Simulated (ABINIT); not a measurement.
# RbH (Fm-3m): G0W0 with ABINIT, start to end

How does a plane-wave GW calculation on RbH (Fm-3m) run from the first input to the gap?

Program: ABINIT 10.8.3. Level of theory: LDA and many-body steps on it, plane waves. Results are calculated unless marked as measured.

The database entry behind the starting cell differs from later determinations by our own check (0.1 to 0.3 % short, probably kX units), so it need not match the best structure at ambient conditions.

### 1. The starting structure

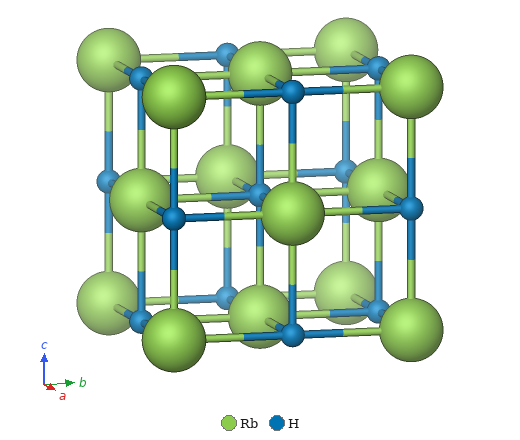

The starting structure, seen slightly off an axis (rubidium green, hydrogen blue). This picture shows the conventional cell, with its axes. Some periodic images of atoms are drawn too.

Coordinates:

```cif
data_structure
_symmetry_space_group_name_H-M 'Fm-3m'
_symmetry_Int_Tables_number 225
_cell_length_a 6.0370
_cell_length_b 6.0370
_cell_length_c 6.0370
_cell_angle_alpha 90.000
_cell_angle_beta 90.000
_cell_angle_gamma 90.000
_cell_volume 220.02
loop_
_atom_site_label
_atom_site_type_symbol
_atom_site_symmetry_multiplicity
_atom_site_Wyckoff_symbol
_atom_site_fract_x
_atom_site_fract_y
_atom_site_fract_z
_atom_site_occupancy
Rb1 Rb 4 a 0.00000 0.00000 0.00000 1
H1 H 4 b 0.50000 0.00000 0.00000 1
```

The cell and positions come from the Crystallography Open Database and are kept as given unless a step says otherwise.

### 2. Ground state

This step: ABINIT 10.8.3; DFT, LDA, plane waves, norm-conserving pseudopotentials.

The ground-state density comes first.

run.abi

```
acell 3*1.0 Angstrom
rprim 
  0.000000000000 3.018500000000 3.018500000000
  3.018500000000 0.000000000000 3.018500000000
  3.018500000000 3.018500000000 0.000000000000
ntypat 2
znucl 37 1
natom 2
typat 1 2
xred 
  0.000000000000 0.000000000000 0.000000000000
  0.500000000000 0.500000000000 0.500000000000
pp_dirpath "pseudos"
pseudos "Rb.upf, H.upf"
ecut 31
ngkpt 6 6 6
nshiftk 1
shiftk 0 0 0
kptopt 1
chksymbreak 0
nband 10
occopt 1
tolvrs 1e-10
nstep 60
prtwf 0
optforces 0
optstress 0
indata_prefix "in"
outdata_prefix "out"
tmpdata_prefix "tmp"
```

On the command line:

```
$ OMP_NUM_THREADS=1 mpirun -n 4 abinit run.abi > log
```

Numbers of over 12 decimals in the logs are rounded to 6 here.

Log:

```text
.Version 10.8.3 of ABINIT. v10.8.2 released Aug 2026.

 Symmetries : space group Fm -3 m (#225); Bravais cF (face-center cubic)
================================================================================
 Values of the parameters that define the memory need of the present run
     intxc =       0    ionmov =       0      iscf =       7    lmnmax =       6
     lnmax =       6     mgfft =      45  mpssoang =       3    mqgrid =    3001
     natom =       2  nloc_mem =       1    nspden =       1   nspinor =       1
    nsppol =       1      nsym =      48    n1xccc =    2501    ntypat =       2
    occopt =       1   xclevel =       1
-    mband =          10        mffmem =           1         mkmem =           4
       mpw =        3076          nfft =       91125          nkpt =          16
================================================================================
  Rough estimation (10% accuracy) of disk space for files :
================================================================================

--------------------------------------------------------------------------------
------------- Echo of variables that govern the present computation ------------
--------------------------------------------------------------------------------
 -outvars: echo values of preprocessed input variables --------
            acell      1.8897261259E+00  1.8897261259E+00  1.8897261259E+00 Bohr

      chksymbreak           0
             ecut      3.10000000E+01 Hartree
-          fftalg         312

              ixc       -1012
              kpt      0.00000000E+00  0.00000000E+00  0.00000000E+00
                       1.66666667E-01  0.00000000E+00  0.00000000E+00
                       3.33333333E-01  0.00000000E+00  0.00000000E+00
                       5.00000000E-01  0.00000000E+00  0.00000000E+00
                       1.66666667E-01  1.66666667E-01  0.00000000E+00
                       3.33333333E-01  1.66666667E-01  0.00000000E+00
                       5.00000000E-01  1.66666667E-01  0.00000000E+00
                      -3.33333333E-01  1.66666667E-01  0.00000000E+00
                      -1.66666667E-01  1.66666667E-01  0.00000000E+00
   [... 5 further rows ...]
                      -3.33333333E-01  3.33333333E-01  1.66666667E-01
                      -3.33333333E-01  5.00000000E-01  1.66666667E-01
         kptrlatt        6    0    0      0    6    0      0    0    6
          kptrlen      4.84012186E+01
P           mkmem           4
            natom           2
            nband          10
            ngfft          45      45      45
             nkpt          16
            nstep          60
             nsym          48
           ntypat           2
              occ      2.000000  2.000000  2.000000  2.000000  2.000000  0.000000
                       0.000000  0.000000  0.000000  0.000000
        optforces           0
        optstress           0
            prtwf           0
            rprim      0.0000000000E+00  3.0185000000E+00  3.0185000000E+00
[...]
spgroup         225

           tolvrs      1.00000000E-10

             xred      0.0000000000E+00  0.0000000000E+00  0.0000000000E+00
[...]
znucl       37.00000    1.00000

================================================================================

 chkinp: Checking input parameters for consistency.

================================================================================
== DATASET  1 ==================================================================
-   mpi_nproc: 4, omp_nthreads: 1 (-1 if OMP is not activated)

--- !DatasetInfo
iteration_state: {dtset: 1, }
dimensions: {natom: 2, nkpt: 16, mband: 10, nsppol: 1, nspinor: 1, nspden: 1, mpw: 3076, }
cutoff_energies: {ecut:  31.0, pawecutdg:  -1.0, }
electrons: {nelect:   1.00000000E+01, charge:   0.00000000E+00, occopt:   1.00000000E+00, tsmear:   1.00000000E-02, }

 Real(R)+Recip(G) space primitive vectors, cartesian coordinates (Bohr,Bohr^-1):
 R(1)=  0.0000000  5.7041383  5.7041383  G(1)= -0.0876557  0.0876557  0.0876557
 R(2)=  5.7041383  0.0000000  5.7041383  G(2)=  0.0876557 -0.0876557  0.0876557
 R(3)=  5.7041383  5.7041383  0.0000000  G(3)=  0.0876557  0.0876557 -0.0876557
 Unit cell volume ucvol=  3.7119331E+02 bohr^3
 Angles (23,13,12)=  6.00000000E+01  6.00000000E+01  6.00000000E+01 degrees

 getcut: wavevector=  0.0000  0.0000  0.0000  ngfft=  45  45  45
         ecut(hartree)=     31.000   => boxcut(ratio)=   2.17621

--- Pseudopotential description ------------------------------------------------
- Rb Generated using ONCVPSP code by D. R. Hamann
- 37.00000   9.00000  180309                  znucl, zion, pspdat
12 -1012 2 -1 2226                            pspcod,pspxc,lmax,lloc,mmax
     nproj     2     2     2
  pspatm : epsatm=   34.43095479
         --- l  ekb(1:nproj) -->
[...]
pspatm: atomic psp has been read  and splines computed

- H Generated using ONCVPSP code by D. R. Hamann
-  1.00000   1.00000  180309                  znucl, zion, pspdat
12 -1012 1 -1 1180                            pspcod,pspxc,lmax,lloc,mmax
     nproj     2     1     0
  pspatm : epsatm=    0.35439867
         --- l  ekb(1:nproj) -->
             0   -1.665338   -0.519510
             1   -0.275071
 pspatm: atomic psp has been read  and splines computed

   3.47853535E+02                                ecore*ucvol(ha*bohr**3)
--------------------------------------------------------------------------------

_setup2: Arith. and geom. avg. npw (full set) are    3060.986    3060.971

================================================================================

--- !BeginCycle
iteration_state: {dtset: 1, }
solver: {iscf: 7, nstep: 60, nline: 4, wfoptalg: 0, }
tolerances: {tolvrs: 1.00E-10, }

     iter   Etot(hartree)      deltaE(h)  residm     vres2
 ETOT  1  -27.669503584861    -2.767E+01 5.615E-02 1.836E+02
 ETOT  2  -27.695580894788    -2.608E-02 1.393E-03 1.113E+00
 ETOT  3  -27.695826677725    -2.458E-04 3.842E-04 3.076E-01
 ETOT  4  -27.695845128076    -1.845E-05 1.311E-04 5.161E-04
 ETOT  5  -27.695845149975    -2.190E-08 7.291E-05 8.949E-05
 ETOT  6  -27.695845156260    -6.285E-09 3.107E-05 1.949E-06
 ETOT  7  -27.695845156304    -4.411E-11 2.389E-05 2.950E-07
 ETOT  8  -27.695845156321    -1.642E-11 1.100E-05 2.323E-10
 ETOT  9  -27.695845156319     1.315E-12 8.053E-06 2.023E-12

 At SCF step    9       vres2   =  2.02E-12 < tolvrs=  1.00E-10 =>converged.

--- !ResultsGS
iteration_state: {dtset: 1, }
comment   : Summary of ground state results
lattice_vectors:
- [  0.0000000,   5.7041383,   5.7041383, ]
- [  5.7041383,   0.0000000,   5.7041383, ]
- [  5.7041383,   5.7041383,   0.0000000, ]
lattice_lengths: [   8.06687,    8.06687,    8.06687, ]
lattice_angles: [ 60.000,  60.000,  60.000, ] # degrees, (23, 13, 12)
lattice_volume:   3.7119331E+02
convergence: {deltae:  1.315E-12, res2:  2.023E-12, residm:  8.053E-06, diffor:  0.000E+00, }
etotal    :  -2.76958452E+01
entropy   :   0.00000000E+00
fermie    :  -2.02276083E-02
cartesian_stress_tensor: null
pressure_GPa: null
xred      :
- [  0.0000E+00,   0.0000E+00,   0.0000E+00, Rb]
- [  5.0000E-01,   5.0000E-01,   5.0000E-01,  H]
cartesian_forces: null
force_length_stats: {min: null, max: null, mean: null, }

 Integrated electronic density in atomic spheres:
 ------------------------------------------------
 Atom  Sphere_radius  Integrated_density
    1        2.00000          6.01092722
    2        2.00000          1.08745979
================================================================================

 ----iterations are completed or convergence reached----

 Mean square residual over all n,k,spin=   54.135E-09; max=  80.528E-07
 reduced coordinates (array xred) for    2 atoms
       0.000000000000      0.000000000000      0.000000000000
       0.500000000000      0.500000000000      0.500000000000
 rms dE/dt=  0.0000E+00; max dE/dt=  0.0000E+00; dE/dt below (all hartree)
    1       0.000000000000      0.000000000000      0.000000000000
    2       0.000000000000      0.000000000000      0.000000000000

 cartesian coordinates (angstrom) at end:
    1      0.000000     0.000000     0.000000
    2      3.018500     3.018500     3.018500
 length scales=  1.889726125908  1.889726125908  1.889726125908 bohr
              =  1.000000000000  1.000000000000  1.000000000000 angstroms
 prteigrs : about to open file out_EIG
 Fermi (or HOMO) energy (hartree) =  -0.02023   Average Vxc (hartree)=  -0.27963
 Eigenvalues (hartree) for nkpt=  16  k points:
 kpt#   1, nband= 10, wtk=  0.00463, kpt=  0.0000  0.0000  0.0000 (reduced coord)
  -0.98069   -0.38849   -0.38849   -0.38849   -0.09378    0.22017    0.22210    0.22210
   0.22210    0.29067
 prteigrs : prtvol=0 or 1, do not print more k-points.

--- !EnergyTerms
iteration_state     : {dtset: 1, }
comment             : Components of total free energy in Hartree
kinetic             :  7.76179790735033E+00
hartree             :  5.18620484812822E+00
xc                  : -7.34362867565809E+00
Ewald energy        : -1.73371445621375E+01
psp_core            :  9.37122321212421E-01
local_psp           : -1.56243138633682E+01
non_local_psp       : -1.27588313184653E+00
total_energy        : -2.76958451563193E+01
total_energy_eV     : -7.53642339957488E+02
band_energy         : -4.41867222934732E+00

== END DATASET(S) ==============================================================
================================================================================

 -outvars: echo values of variables after computation  --------
           etotal     -2.7695845156E+01
            nband          10
             nkpt          16
          spgroup         225
 [... the other variables as echoed above ...]

 Calculation completed.
```

It took 7.3 s on 4 MPI ranks of Arm Neoverse V1, shared host; peak memory 0.32 GiB.

This step gave:

| Quantity | Value |
| --- | --- |
| total energy | -753.6423 eV |
| gap | 2.536 eV |
| k of the valence top | 0.5, 0, 0 |
| k of the conduction bottom | 0.5, 0, 0 |
| least direct gap | 2.536 eV |

The gap is direct, at (0.500, 0.000, 0.000).

### 3. Bands along the symmetry lines

Levels along a band path, at the cheap level, show where the edges lie and whether the meshes to come will hold them.

run.abi

```
acell 3*1.0 Angstrom
rprim 
  0.000000000000 3.018500000000 3.018500000000
  3.018500000000 0.000000000000 3.018500000000
  3.018500000000 3.018500000000 0.000000000000
ntypat 2
znucl 37 1
natom 2
typat 1 2
xred 
  0.000000000000 0.000000000000 0.000000000000
  0.500000000000 0.500000000000 0.500000000000
pp_dirpath "pseudos"
pseudos "Rb.upf, H.upf"
ecut 31
iscf -2
irdden 1
kptopt 0
nkpt 50
kpt 
  0.00000000 0.00000000 0.00000000
  0.06250000 0.00000000 0.06250000
  0.12500000 0.00000000 0.12500000
  0.18750000 0.00000000 0.18750000
  0.25000000 0.00000000 0.25000000
  0.31250000 0.00000000 0.31250000
  0.37500000 0.00000000 0.37500000
  0.43750000 0.00000000 0.43750000
  0.50000000 0.00000000 0.50000000
  0.51562500 0.03125000 0.51562500
  0.53125000 0.06250000 0.53125000
  0.54687500 0.09375000 0.54687500
  0.56250000 0.12500000 0.56250000
  0.57812500 0.15625000 0.57812500
  0.59375000 0.18750000 0.59375000
  0.60937500 0.21875000 0.60937500
  0.62500000 0.25000000 0.62500000
  0.37500000 0.37500000 0.75000000
  0.32812500 0.32812500 0.65625000
  0.28125000 0.28125000 0.56250000
  0.23437500 0.23437500 0.46875000
  0.18750000 0.18750000 0.37500000
  0.14062500 0.14062500 0.28125000
  0.09375000 0.09375000 0.18750000
  0.04687500 0.04687500 0.09375000
  0.00000000 0.00000000 0.00000000
  0.06250000 0.06250000 0.06250000
  0.12500000 0.12500000 0.12500000
  0.18750000 0.18750000 0.18750000
  0.25000000 0.25000000 0.25000000
  0.31250000 0.31250000 0.31250000
  0.37500000 0.37500000 0.37500000
  0.43750000 0.43750000 0.43750000
  0.50000000 0.50000000 0.50000000
  0.50000000 0.46875000 0.53125000
  0.50000000 0.43750000 0.56250000
  0.50000000 0.40625000 0.59375000
  0.50000000 0.37500000 0.62500000
  0.50000000 0.34375000 0.65625000
  0.50000000 0.31250000 0.68750000
  0.50000000 0.28125000 0.71875000
  0.50000000 0.25000000 0.75000000
  0.50000000 0.21875000 0.71875000
  0.50000000 0.18750000 0.68750000
  0.50000000 0.15625000 0.65625000
  0.50000000 0.12500000 0.62500000
  0.50000000 0.09375000 0.59375000
  0.50000000 0.06250000 0.56250000
  0.50000000 0.03125000 0.53125000
  0.50000000 0.00000000 0.50000000
istwfk *1
nband 12
nbdbuf 2
tolwfr 1e-08
nstep 40
prtwf 0
prtvol 0
indata_prefix "in"
outdata_prefix "out"
tmpdata_prefix "tmp"
```

Log:

```text
.Version 10.8.3 of ABINIT. v10.8.2 released Aug 2026.

 Symmetries : space group Fm -3 m (#225); Bravais cF (face-center cubic)
[... echo of the input left out ...]
== DATASET  1 ==================================================================
-   mpi_nproc: 4, omp_nthreads: 1 (-1 if OMP is not activated)

--- !DatasetInfo
iteration_state: {dtset: 1, }
dimensions: {natom: 2, nkpt: 50, mband: 12, nsppol: 1, nspinor: 1, nspden: 1, mpw: 3119, }
cutoff_energies: {ecut:  31.0, pawecutdg:  -1.0, }
electrons: {nelect:   1.00000000E+01, charge:   0.00000000E+00, occopt:   1.00000000E+00, tsmear:   1.00000000E-02, }

 Real(R)+Recip(G) space primitive vectors, cartesian coordinates (Bohr,Bohr^-1):
 R(1)=  0.0000000  5.7041383  5.7041383  G(1)= -0.0876557  0.0876557  0.0876557
 R(2)=  5.7041383  0.0000000  5.7041383  G(2)=  0.0876557 -0.0876557  0.0876557
 R(3)=  5.7041383  5.7041383  0.0000000  G(3)=  0.0876557  0.0876557 -0.0876557
 Unit cell volume ucvol=  3.7119331E+02 bohr^3
 Angles (23,13,12)=  6.00000000E+01  6.00000000E+01  6.00000000E+01 degrees

 getcut: wavevector=  0.0000  0.0000  0.0000  ngfft=  45  45  45
         ecut(hartree)=     31.000   => boxcut(ratio)=   2.17621

--- Pseudopotential description ------------------------------------------------
- Rb Generated using ONCVPSP code by D. R. Hamann
- 37.00000   9.00000  180309                  znucl, zion, pspdat
12 -1012 2 -1 2226                            pspcod,pspxc,lmax,lloc,mmax
     nproj     2     2     2
  pspatm : epsatm=   34.43095479
         --- l  ekb(1:nproj) -->
             0    9.016699   -0.508289
             1    3.217695   -0.387021
             2    1.152608   -1.054299
 pspatm: atomic psp has been read  and splines computed

- H Generated using ONCVPSP code by D. R. Hamann
-  1.00000   1.00000  180309                  znucl, zion, pspdat
12 -1012 1 -1 1180                            pspcod,pspxc,lmax,lloc,mmax
     nproj     2     1     0
  pspatm : epsatm=    0.35439867
         --- l  ekb(1:nproj) -->
[...]
1   -0.275071
 pspatm: atomic psp has been read  and splines computed

--------------------------------------------------------------------------------

================================================================================
 prteigrs : about to open file out_EIG
 Non-SCF case, kpt    1 (  0.00000  0.00000  0.00000), residuals and eigenvalues=
  6.98E-09  1.85E-09  2.81E-09  6.75E-09  3.07E-09  3.07E-09  9.18E-10  4.59E-09
  4.73E-09  6.55E-09  7.11E-08  1.44E-06
 -9.8069E-01 -3.8849E-01 -3.8849E-01 -3.8849E-01 -9.3776E-02  2.2017E-01
  2.2210E-01  2.2210E-01  2.2210E-01  2.9067E-01  2.9067E-01  3.6560E-01
 Non-SCF case, kpt    2 (  0.06250  0.00000  0.06250), residuals and eigenvalues=
  3.34E-09  3.70E-09  1.19E-09  1.85E-09  6.72E-09  7.68E-09  1.16E-09  1.03E-09
  4.16E-09  5.55E-09  1.20E-08  4.05E-06
 -9.8062E-01 -3.8929E-01 -3.8873E-01 -3.8873E-01 -9.0880E-02  2.1406E-01
[...]
Non-SCF case, kpt    3 (  0.12500  0.00000  0.12500), residuals and eigenvalues=
  1.13E-09  3.39E-09  1.78E-09  4.11E-09  2.25E-09  7.87E-09  1.00E-09  3.75E-09
  9.34E-09  1.68E-09  1.79E-08  7.59E-05
[...]
Non-SCF case, kpt   49 (  0.50000  0.03125  0.53125), residuals and eigenvalues=
[...]
Non-SCF case, kpt   50 (  0.50000  0.00000  0.50000), residuals and eigenvalues=
[...]
-9.7879E-01 -4.0498E-01 -3.9468E-01 -3.9468E-01 -4.8369E-02  1.3536E-01
  1.6599E-01  2.9820E-01  2.9820E-01  3.0906E-01  3.4414E-01  3.6300E-01

--- !ResultsGS
iteration_state: {dtset: 1, }
comment   : Summary of ground state results
lattice_vectors:
- [  0.0000000,   5.7041383,   5.7041383, ]
- [  5.7041383,   0.0000000,   5.7041383, ]
- [  5.7041383,   5.7041383,   0.0000000, ]
lattice_lengths: [   8.06687,    8.06687,    8.06687, ]
lattice_angles: [ 60.000,  60.000,  60.000, ] # degrees, (23, 13, 12)
lattice_volume:   3.7119331E+02
convergence: {deltae:  0.000E+00, res2:  0.000E+00, residm:  9.927E-09, diffor:  0.000E+00, }
etotal    :  -2.76958452E+01
entropy   :   0.00000000E+00
fermie    :  -2.02276083E-02
cartesian_stress_tensor: null
pressure_GPa: null
xred      :
- [  0.0000E+00,   0.0000E+00,   0.0000E+00, Rb]
- [  5.0000E-01,   5.0000E-01,   5.0000E-01,  H]
cartesian_forces: null
force_length_stats: {min: null, max: null, mean: null, }

 Integrated electronic density in atomic spheres:
 ------------------------------------------------
 Atom  Sphere_radius  Integrated_density
[...]
================================================================================

 ----iterations are completed or convergence reached----

 Mean square residual over all n,k,spin=   43.950E-10; max=  99.266E-10
 reduced coordinates (array xred) for    2 atoms
       0.000000000000      0.000000000000      0.000000000000
       0.500000000000      0.500000000000      0.500000000000

 cartesian coordinates (angstrom) at end:
[...]
length scales=  1.889726125908  1.889726125908  1.889726125908 bohr
              =  1.000000000000  1.000000000000  1.000000000000 angstroms
 prteigrs : about to open file out_EIG
 Eigenvalues (hartree) for nkpt=  50  k points:
 kpt#   1, nband= 12, wtk=  1.00000, kpt=  0.0000  0.0000  0.0000 (reduced coord)
[...]
kpt#   2, nband= 12, wtk=  1.00000, kpt=  0.0625  0.0000  0.0625 (reduced coord)
[...]
kpt#   3, nband= 12, wtk=  1.00000, kpt=  0.1250  0.0000  0.1250 (reduced coord)
[...]
kpt#  49, nband= 12, wtk=  1.00000, kpt=  0.5000  0.0313  0.5313 (reduced coord)
  -0.97879   -0.40489   -0.39478   -0.39471   -0.04792    0.13559    0.16561    0.28333
   0.29900    0.31892    0.35127    0.36297
 kpt#  50, nband= 12, wtk=  1.00000, kpt=  0.5000  0.0000  0.5000 (reduced coord)
  -0.97879   -0.40498   -0.39468   -0.39468   -0.04837    0.13536    0.16599    0.29820
   0.29820    0.30906    0.34414    0.36300

== END DATASET(S) ==============================================================
================================================================================

 -outvars: echo values of variables after computation  --------
            nband          12
             nkpt          50
          spgroup         225
 [... the other variables as echoed above ...]

 Calculation completed.
```

Wall time 12 s (4 MPI ranks); peak memory 0.29 GiB; 46 s of CPU time.

This step gave:

- gap: 2.536 eV
- k of the valence top: 0.5, 0.5, 0.5
- k of the conduction bottom: 0.5, 0.5, 0.5
- least direct gap: 2.536 eV

The gap is 2.536 eV, as in the run before at this level.

Electronic bands along the path, in eV, zero at the top of the highest filled band; v1 is the highest filled band, c1 the lowest empty one:

```tsv
point	v4	v3	v2	v1	c1	c2	c3	c4
Γ	-10.02	-10.02	-10.02	-2.00	6.54	6.59	6.59	6.59
X	-10.47	-10.19	-10.19	-0.77	4.23	5.07	8.66	8.66
U	-10.39	-10.31	-10.15	-0.45	4.08	4.83	7.29	7.49
jump to K	-10.39	-10.31	-10.15	-0.45	4.08	4.83	7.29	7.49
Γ	-10.02	-10.02	-10.02	-2.00	6.54	6.59	6.59	6.59
L	-10.54	-10.08	-10.08	0.00	2.54	6.02	6.02	7.68
W	-10.33	-10.33	-10.21	-0.41	4.60	4.60	5.89	9.75
X	-10.47	-10.19	-10.19	-0.77	4.23	5.07	8.66	8.66
```

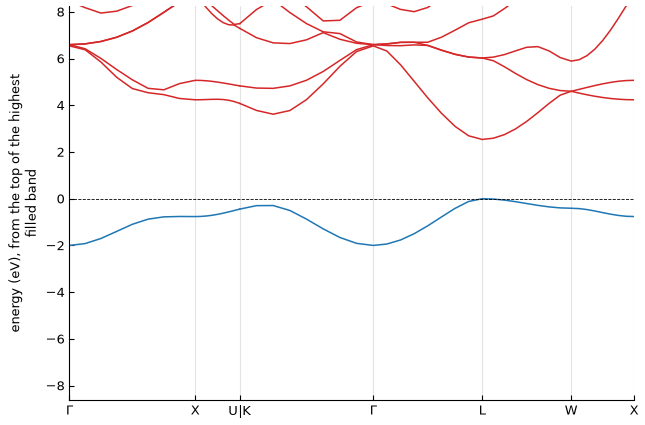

Electronic bands along the path; lines of filled and empty bands in two colours.

(Part 1 of 2 ends here.)

[Paths, hosts, dates, memory and timing lines, banners, echoed tables and standing remarks are left out of the program output.]

[Logs are printed without paths, hosts, clocks, repeated set-up lines and the standing remarks that a program may print on its own settings, such as how far it seeks lower states.]

[Runs of the session that timed out or met a known fault of the program may be left out.]

[Hosts, paths, dates, database ids (printed as entryN), source tags and the programs' standing remarks are cut or masked in the printed files.]

[G0W0 gaps are taken among the corrected bands and points alone; a level outside them can change the order at an edge.]

[Where the unnamed code stands beside ABINIT at settings called matched, ABINIT's density can come from a denser mesh and the files from another edition; pairs whose starting gaps differed by over 0.03 eV were left out, so agreement reads better than it is.]
